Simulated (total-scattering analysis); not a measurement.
# Which pairs make the peaks of G(r)? The case of liquid Ni₅₀Al₅₀

The sample is liquid Ni₅₀Al₅₀ at 1890 K, 450 atoms in a periodic box. The method: classical molecular dynamics, 2NN MEAM potential (Wang, Kwon, Kim and Lee, npj Comput. Mater. 9, 60 (2023)). The density is 4.88 g/cm³. All curves are averages over 8.4 ps. How it was made: 450 atoms placed at random at 4.54 g/cm³, melted at 2330 K for 8 ps, cooled at 200 K/ps. Whether it lies above its melting point isn't tested.

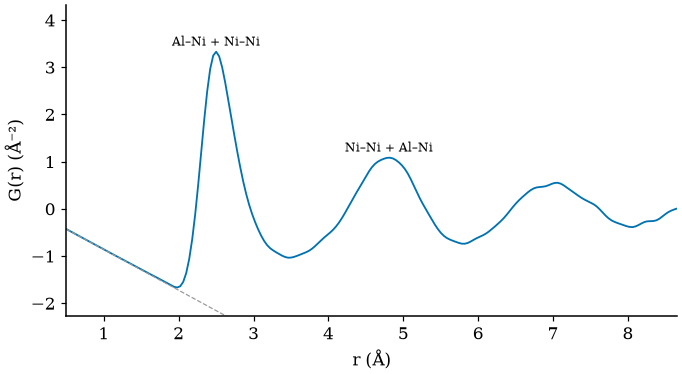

Here the peak at 2.50 Å comes mainly from Al–Ni and Ni–Ni pairs together and that at 4.81 Å from Ni–Ni and Al–Ni pairs together. The dashed line is −4πρ₀r, with 0.0687 atoms per Å³; G(r) runs along it at small r, where there are no pairs. The curve includes the broadening of a measurement up to Q = 30 Å⁻¹ with a Lorch window. It is the one for X-rays.

Run time: 76 s on 1 thread of Intel Xeon Platinum 8488C (Sapphire Rapids), shared host (LAMMPS, dynamics of 12677 steps in all, AlNi, 450 atoms).
